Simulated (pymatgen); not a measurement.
# Mo: powder lines when the lattice is scaled

Mo (space group Im3̄m, No. 229); a = 3.147 Å. Kinematic patterns for X-rays of 0.4138 Å, computed for this cell and for copies with all axes scaled by −1.0 % and +2.0 %.

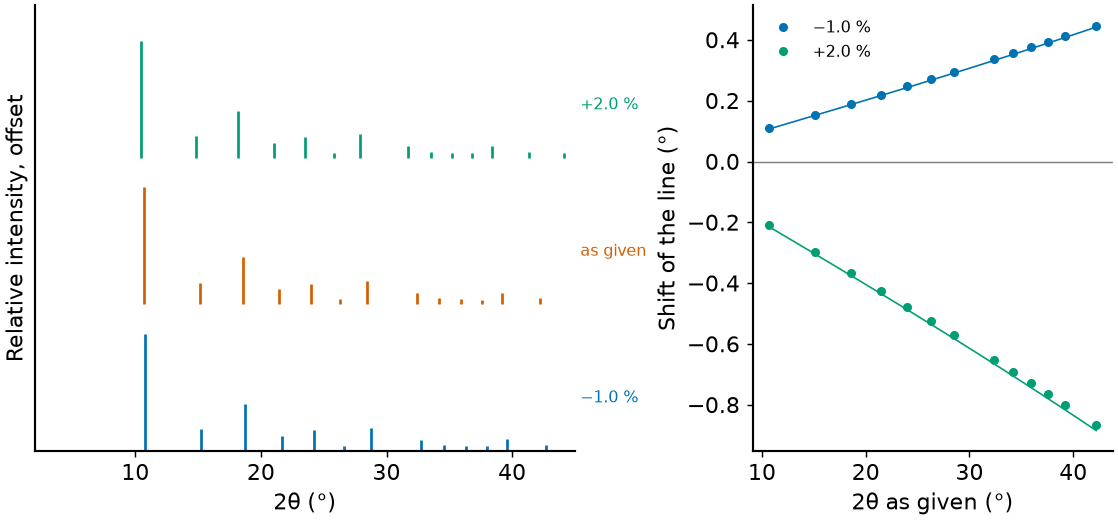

When every axis grows by 2.0 %, (110) at 10.67° moves by −0.21° and (521) at 42.22° by −0.87°. Differentiating Bragg's law gives Δ(2θ) = −2 tan θ · Δd/d (the curves on the right), so the same strain shifts lines at high angles most. That's why lattice constants are best taken from them.

Wall times of the underlying runs (pymatgen, X-ray powder pattern, Mo): 3 runs, 2.8 to 3 s each, on 1 thread of Arm Neoverse N1, shared host.
